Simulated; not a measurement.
# AlN: a two-dimensional strain map, part 2 of 3

This session takes AlN and sets out to map the energy over biaxial and axial strain.

DFT r2SCAN, scalar-relativistic, plane waves, PAW. The steps go on from the part before.

## Step 11: Point p = 0.030, q = 0.030

The input, input.yaml:

```yaml
crystal:
  lattice:
    - [3.2043322161, 0.0, 0.0]
    - [-1.6021661081, 2.7750331013, 0.0]
    - [0.0, 0.0, 5.12734]
  atoms:
    - { symbol: Al, position: [0.3333333333, 0.6666666667, 0.0] }
    - { symbol: Al, position: [0.6666666667, 0.3333333333, 0.5] }
    - { symbol: "N", position: [0.3333333333, 0.6666666667, 0.385] }
    - { symbol: "N", position: [0.6666666667, 0.3333333333, 0.885] }
basis:
  ecutwfc: 500
kpoints:
  mp_grid: { grid: [12, 12, 6] }
hamiltonian:
  xc: r2scan
scf:
  occupations: { method: gaussian, width: 0.05 }
output:
  forces: true
  stress: true
  eigenvalues: true
```

Run with:

```
dft run input.yaml --threads 1 --pin off --max-ram 2560MiB --backend cpu --events-out ev --progress --plain --runs-dir out
```

What it wrote, shortened:

```text
[...]
SCF converged after 6 iterations
Free energy (F): -1856.750273 eV
[...]
E sigma→0 (E₀):  -1856.750273 eV
Fermi energy:    8.062589 eV
[...]
--- Forces (eV/Å), atoms counted from 1 ---
  atom   1  Al    -0.00000000    -0.00000000     0.18962212
  atom   2  Al     0.00000000     0.00000000     0.18962212
  atom   3  N     -0.00000000    -0.00000000    -0.18958237
  atom   4  N      0.00000000     0.00000000    -0.18958237
[...]
--- Stress (GPa, compression-positive) ---
      -16.334782       0.000000       0.000000
        0.000000     -16.334782      -0.000000
        0.000000       0.000000     -15.883291
  P = ⅓ Tr σ = -16.1843 GPa (-161.843 kbar)
--- Band table (eV; the first three rows and the last of 76) ---
  k-point 0: bands = ["-9.4508", "-7.6013", "0.3611", "5.1292", "5.1292", "5.7732", "5.7732", "6.0613", "10.0638", "12.6997", "16.8792", "17.3484"]
[...]
```

Wall time 6.6 s (1 thread of AMD EPYC 7R43 (Zen 3), shared host); peak memory 0.51 GiB.

## Step 12: Point p = -0.030, q = -0.015

input.yaml, as its differences from that of step 11:

```diff
@@ -2,5 +2,5 @@
   lattice:
-    - [3.2043322161, 0.0, 0.0]
-    - [-1.6021661081, 2.7750331013, 0.0]
-    - [0.0, 0.0, 5.12734]
+    - [3.017672087, 0.0, 0.0]
+    - [-1.5088360435, 2.6133806877, 0.0]
+    - [0.0, 0.0, 4.90333]
   atoms:
```

Run with:

```
dft run input.yaml --threads 1 --pin off --max-ram 2560MiB --backend cpu --events-out ev --progress --plain --runs-dir out
```

What it wrote, shortened:

```text
[...]
SCF converged after 6 iterations
Free energy (F): -1856.795085 eV
[...]
E sigma→0 (E₀):  -1856.795085 eV
Fermi energy:    10.506579 eV
[...]
--- Forces (eV/Å), atoms counted from 1 ---
  atom   1  Al     0.00000000    -0.00000000     0.42598076
  atom   2  Al     0.00000000    -0.00000000     0.42598076
  atom   3  N     -0.00000000     0.00000000    -0.42588881
  atom   4  N      0.00000000     0.00000000    -0.42588881
[...]
--- Stress (GPa, compression-positive) ---
       21.943236       0.000000       0.000000
        0.000000      21.943236       0.000000
        0.000000       0.000000      10.523364
  P = ⅓ Tr σ = 18.1366 GPa (181.366 kbar)
--- Band table (eV; the first three rows and the last of 76) ---
  k-point 0: bands = ["-8.7090", "-6.4283", "1.2915", "6.8401", "6.8401", "7.4784", "7.4784", "7.7290", "13.2842", "16.1035", "19.9527", "20.4732"]
[...]
```

Run time: 5.1 s. Hardware: 1 thread of AMD EPYC 7R43 (Zen 3), shared host; peak memory 0.48 GiB.

## Step 13: At p = -0.030, q = 0.015

input.yaml, as its differences from that of step 12:

```diff
@@ -4,3 +4,3 @@
     - [-1.5088360435, 2.6133806877, 0.0]
-    - [0.0, 0.0, 4.90333]
+    - [0.0, 0.0, 5.05267]
   atoms:
```

Run with:

```
dft run input.yaml --threads 1 --pin off --max-ram 2560MiB --backend cpu --events-out ev --progress --plain --runs-dir out
```

What it wrote, shortened:

```text
[...]
SCF converged after 7 iterations
Free energy (F): -1856.816650 eV
[...]
E sigma→0 (E₀):  -1856.816650 eV
Fermi energy:    9.929725 eV
[...]
--- Forces (eV/Å), atoms counted from 1 ---
  atom   1  Al     0.00000000     0.00000000     0.71672992
  atom   2  Al    -0.00000000     0.00000000     0.71672992
  atom   3  N      0.00000000     0.00000000    -0.71653047
  atom   4  N      0.00000000     0.00000000    -0.71653047
[...]
--- Stress (GPa, compression-positive) ---
       19.033041       0.000000       0.000000
       -0.000000      19.033041       0.000000
        0.000000       0.000000      -4.105479
  P = ⅓ Tr σ = 11.3202 GPa (113.202 kbar)
--- Band table (eV; the first three rows and the last of 76) ---
  k-point 0: bands = ["-8.8570", "-6.8079", "1.0266", "6.6374", "6.6374", "7.1888", "7.1888", "7.2709", "12.5886", "15.7946", "19.1944", "20.2172"]
[...]
```

Wall time 5.5 s (1 thread of AMD EPYC 7R43 (Zen 3), shared host); peak memory 0.5 GiB.

## Step 14: At p = -0.015, q = -0.030

input.yaml, as its differences from that of step 13:

```diff
@@ -2,5 +2,5 @@
   lattice:
-    - [3.017672087, 0.0, 0.0]
-    - [-1.5088360435, 2.6133806877, 0.0]
-    - [0.0, 0.0, 5.05267]
+    - [3.0643371193, 0.0, 0.0]
+    - [-1.5321685597, 2.6537937911, 0.0]
+    - [0.0, 0.0, 4.82866]
   atoms:
```

Run with:

```
dft run input.yaml --threads 1 --pin off --max-ram 2560MiB --backend cpu --events-out ev --progress --plain --runs-dir out
```

What it wrote, shortened:

```text
[...]
SCF converged after 7 iterations
Free energy (F): -1856.871557 eV
[...]
E sigma→0 (E₀):  -1856.871557 eV
Fermi energy:    10.335420 eV
[...]
--- Forces (eV/Å), atoms counted from 1 ---
  atom   1  Al     0.00000000    -0.00000000    -0.04285817
  atom   2  Al    -0.00000000     0.00000000    -0.04285817
  atom   3  N     -0.00000000     0.00000000     0.04298085
  atom   4  N      0.00000000    -0.00000000     0.04298085
[...]
--- Stress (GPa, compression-positive) ---
       12.046576      -0.000000       0.000000
       -0.000000      12.046576      -0.000000
        0.000000       0.000000      16.071139
  P = ⅓ Tr σ = 13.3881 GPa (133.881 kbar)
--- Band table (eV; the first three rows and the last of 76) ---
  k-point 0: bands = ["-8.7840", "-6.4090", "1.2815", "6.5506", "6.5506", "7.2776", "7.2776", "7.6758", "12.9950", "15.4713", "19.7931", "19.8758"]
[...]
```

Wall time 5.2 s (1 thread of AMD EPYC 7R43 (Zen 3), shared host); peak memory 0.48 GiB.

## Step 15: At p = -0.015, q = 0.000

input.yaml, as its differences from that of step 14:

```diff
@@ -4,3 +4,3 @@
     - [-1.5321685597, 2.6537937911, 0.0]
-    - [0.0, 0.0, 4.82866]
+    - [0.0, 0.0, 4.978]
   atoms:
```

Run with:

```
dft run input.yaml --threads 1 --pin off --max-ram 2560MiB --backend cpu --events-out ev --progress --plain --runs-dir out
```

What it wrote, shortened:

```text
[...]
SCF converged after 7 iterations
Free energy (F): -1856.932032 eV
[...]
E sigma→0 (E₀):  -1856.932032 eV
Fermi energy:    9.786425 eV
[...]
--- Forces (eV/Å), atoms counted from 1 ---
  atom   1  Al     0.00000000    -0.00000000     0.37499131
  atom   2  Al    -0.00000000     0.00000000     0.37499131
  atom   3  N     -0.00000000     0.00000000    -0.37480134
  atom   4  N      0.00000000    -0.00000000    -0.37480134
[...]
--- Stress (GPa, compression-positive) ---
        9.392135       0.000000       0.000000
        0.000000       9.392135       0.000000
        0.000000       0.000000       0.470872
  P = ⅓ Tr σ = 6.4184 GPa (64.184 kbar)
--- Band table (eV; the first three rows and the last of 76) ---
  k-point 0: bands = ["-8.9276", "-6.7905", "1.0083", "6.3525", "6.3525", "6.9827", "6.9827", "7.2286", "12.3443", "15.1559", "19.0396", "19.6134"]
[...]
```

Wall time 5.2 s (1 thread of AMD EPYC 7R43 (Zen 3), shared host); peak memory 0.51 GiB.

## Step 16: p = -0.015, q = 0.030

input.yaml, as its differences from that of step 15:

```diff
@@ -4,3 +4,3 @@
     - [-1.5321685597, 2.6537937911, 0.0]
-    - [0.0, 0.0, 4.978]
+    - [0.0, 0.0, 5.12734]
   atoms:
@@ -22 +22,5 @@
   eigenvalues: true
+  write_density: true
+  write_potential: true
+  elf: true
+  volumetric_format: npy
```

Run with:

```
dft run input.yaml --threads 1 --pin off --max-ram 2560MiB --backend cpu --events-out ev --progress --plain --runs-dir out
```

What it wrote, shortened:

```text
[...]
SCF converged after 7 iterations
Free energy (F): -1856.886741 eV
[...]
E sigma→0 (E₀):  -1856.886741 eV
Fermi energy:    9.241461 eV
[...]
--- Forces (eV/Å), atoms counted from 1 ---
  atom   1  Al     0.00000000    -0.00000000     0.58444158
  atom   2  Al    -0.00000000     0.00000000     0.58444158
  atom   3  N     -0.00000000     0.00000000    -0.58429742
  atom   4  N      0.00000000    -0.00000000    -0.58429742
[...]
--- Stress (GPa, compression-positive) ---
        7.147614       0.000000      -0.000000
        0.000000       7.147614      -0.000000
       -0.000000      -0.000000     -11.943884
  P = ⅓ Tr σ = 0.7838 GPa (7.838 kbar)
--- Band table (eV; the first three rows and the last of 76) ---
  k-point 0: bands = ["-9.0679", "-7.1480", "0.7598", "6.1601", "6.1601", "6.7056", "6.7056", "6.7990", "11.6839", "14.8572", "18.3115", "19.3640"]
[...]
```

Wall time 7.9 s (1 thread of AMD EPYC 7R43 (Zen 3), shared host); peak memory 0.49 GiB.

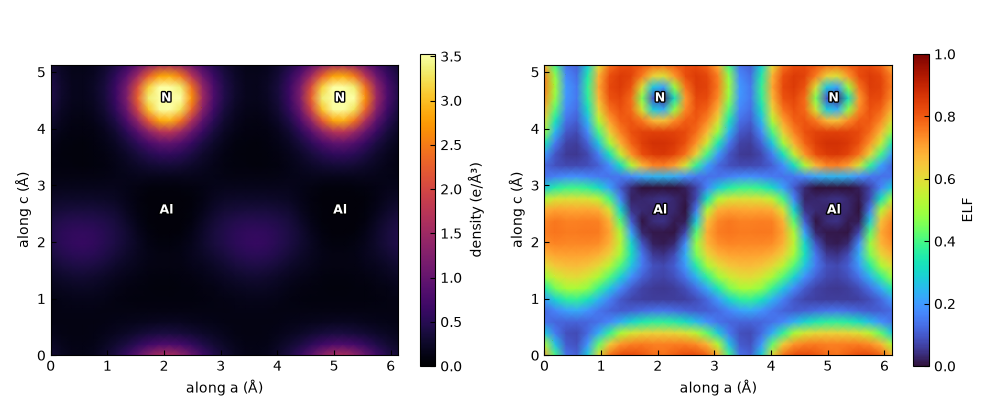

Density (left) and ELF (right) in a lattice plane of the grid's cell (edges 3.06 and 5.13 Å, at 0.333 of the third edge), which holds Al and N. Only atoms in the plane are labelled. Both are smooth fields of the valence electrons: close to the nuclei they are not physical.

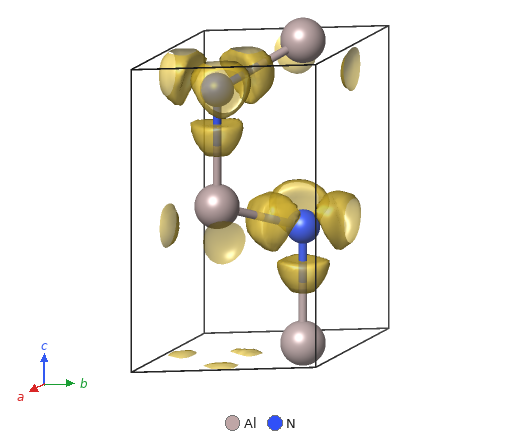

Surface of ELF = 0.83, drawn in one cell.

The highest ELF values outside the cores: 0.89 on the N–Al line, 0.8 Å from N.

## Step 17: p = 0.000, q = -0.015

input.yaml, as its differences from that of step 16:

```diff
@@ -2,5 +2,5 @@
   lattice:
-    - [3.0643371193, 0.0, 0.0]
-    - [-1.5321685597, 2.6537937911, 0.0]
-    - [0.0, 0.0, 5.12734]
+    - [3.1110021516, 0.0, 0.0]
+    - [-1.5555010758, 2.6942068945, 0.0]
+    - [0.0, 0.0, 4.90333]
   atoms:
@@ -22,5 +22 @@
   eigenvalues: true
-  write_density: true
-  write_potential: true
-  elf: true
-  volumetric_format: npy
```

Run with:

```
dft run input.yaml --threads 1 --pin off --max-ram 2560MiB --backend cpu --events-out ev --progress --plain --runs-dir out
```

What it wrote, shortened:

```text
Warning: RAYON_NUM_THREADS=1 ignored (pool sized by the plan → 1); use --threads N
[...]
Pseudopotentials: kind: paw
Pseudopotential: Al, paw, valence charge 3, recommended cutoff 500 eV (meta_gga), Al.paw
Pseudopotential: N, paw, valence charge 5, recommended cutoff 500 eV (meta_gga), N.paw
Functional definition: r2SCAN
[...]
Crystal: 4 atoms, lattice volume = 41.098 Å³
[...]
  atom   3  N     -0.00000000     0.00000000    -0.00660719
  atom   4  N      0.00000000    -0.00000000    -0.00660719
[...]
--- Stress (GPa, compression-positive) ---
        0.972318       0.000000      -0.000000
        0.000000       0.972318      -0.000000
       -0.000000      -0.000000       5.383425
  P = ⅓ Tr σ = 2.4427 GPa (24.427 kbar)
--- Band table (eV; the first three rows and the last of 76) ---
  k-point 0: bands = ["-8.9974", "-6.7727", "0.9974", "6.0801", "6.0801", "6.7954", "6.7954", "7.1736", "12.0693", "14.5549", "18.8935", "19.0422"]
[...]
```

It took 5.1 s on 1 thread of AMD EPYC 7R43 (Zen 3), shared host; peak memory 0.49 GiB.

## Step 18: p = 0.000, q = 0.015

input.yaml, as its differences from that of step 17:

```diff
@@ -4,3 +4,3 @@
     - [-1.5555010758, 2.6942068945, 0.0]
-    - [0.0, 0.0, 4.90333]
+    - [0.0, 0.0, 5.05267]
   atoms:
```

Run with:

```
dft run input.yaml --threads 1 --pin off --max-ram 2560MiB --backend cpu --events-out ev --progress --plain --runs-dir out
```

What it wrote, shortened:

```text
[...]
SCF converged after 7 iterations
Free energy (F): -1856.948284 eV
[...]
E sigma→0 (E₀):  -1856.948284 eV
Fermi energy:    9.101785 eV
[...]
--- Forces (eV/Å), atoms counted from 1 ---
  atom   1  Al     0.00000000    -0.00000000     0.32939822
  atom   2  Al     0.00000000     0.00000000     0.32939822
  atom   3  N     -0.00000000     0.00000000    -0.32923979
  atom   4  N      0.00000000    -0.00000000    -0.32923979
[...]
--- Stress (GPa, compression-positive) ---
       -1.063292       0.000000      -0.000000
        0.000000      -1.063292      -0.000000
       -0.000000      -0.000000      -7.865193
  P = ⅓ Tr σ = -3.3306 GPa (-33.306 kbar)
--- Band table (eV; the first three rows and the last of 76) ---
  k-point 0: bands = ["-9.1334", "-7.1317", "0.7414", "5.8920", "5.8920", "6.5132", "6.5132", "6.7546", "11.4490", "14.2510", "18.1694", "18.7869"]
[...]
```

It took 5.9 s on 1 thread of AMD EPYC 7R43 (Zen 3), shared host; peak memory 0.5 GiB.

## Step 19: p = 0.015, q = -0.030

input.yaml, as its differences from that of step 18:

```diff
@@ -2,5 +2,5 @@
   lattice:
-    - [3.1110021516, 0.0, 0.0]
-    - [-1.5555010758, 2.6942068945, 0.0]
-    - [0.0, 0.0, 5.05267]
+    - [3.1576671839, 0.0, 0.0]
+    - [-1.5788335919, 2.7346199979, 0.0]
+    - [0.0, 0.0, 4.82866]
   atoms:
@@ -22 +22,5 @@
   eigenvalues: true
+  write_density: true
+  write_potential: true
+  elf: true
+  volumetric_format: npy
```

Run with:

```
dft run input.yaml --threads 1 --pin off --max-ram 2560MiB --backend cpu --events-out ev --progress --plain --runs-dir out
```

What it wrote, shortened:

```text
[...]
SCF converged after 7 iterations
Free energy (F): -1856.906985 eV
[...]
E sigma→0 (E₀):  -1856.906985 eV
Fermi energy:    9.440898 eV
[...]
--- Forces (eV/Å), atoms counted from 1 ---
  atom   1  Al     0.00000000    -0.00000000    -0.39995629
  atom   2  Al    -0.00000000     0.00000000    -0.39995629
  atom   3  N      0.00000000     0.00000000     0.39999707
  atom   4  N      0.00000000    -0.00000000     0.39999707
[...]
--- Stress (GPa, compression-positive) ---
       -6.324859       0.000000      -0.000000
        0.000000      -6.324859       0.000000
       -0.000000       0.000000      10.628837
  P = ⅓ Tr σ = -0.6736 GPa (-6.736 kbar)
--- Band table (eV; the first three rows and the last of 76) ---
  k-point 0: bands = ["-9.0667", "-6.7555", "0.9939", "5.8188", "5.8188", "6.6252", "6.6252", "7.1046", "11.7772", "13.9916", "18.5029", "18.5029"]
[...]
```

Wall time 7.7 s (1 thread of AMD EPYC 7R43 (Zen 3), shared host); peak memory 0.48 GiB.

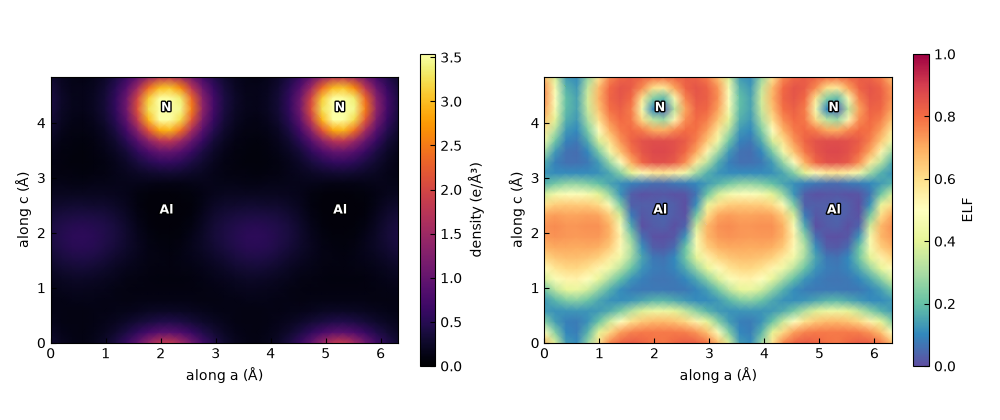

Density (left) and ELF (right) in a lattice plane of the grid's cell (edges 3.16 and 4.83 Å, at 0.333 of the third edge), which holds Al and N. Only atoms in the plane are labelled. Both are smooth fields of the valence electrons: close to the nuclei they are not physical.

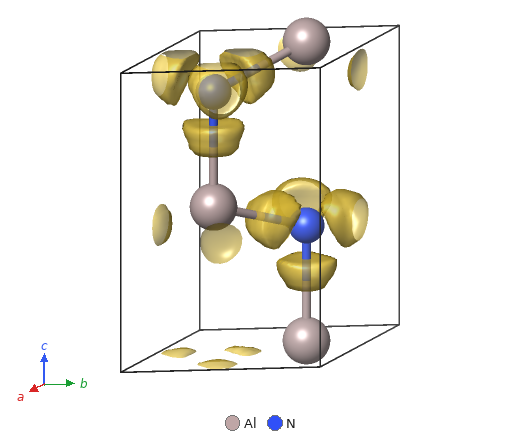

Surface of ELF = 0.83, drawn in one cell.

Maxima of ELF outside the ion cores: 0.89 on the N–Al line, 0.8 Å from N.

[end of part 2 of 3]
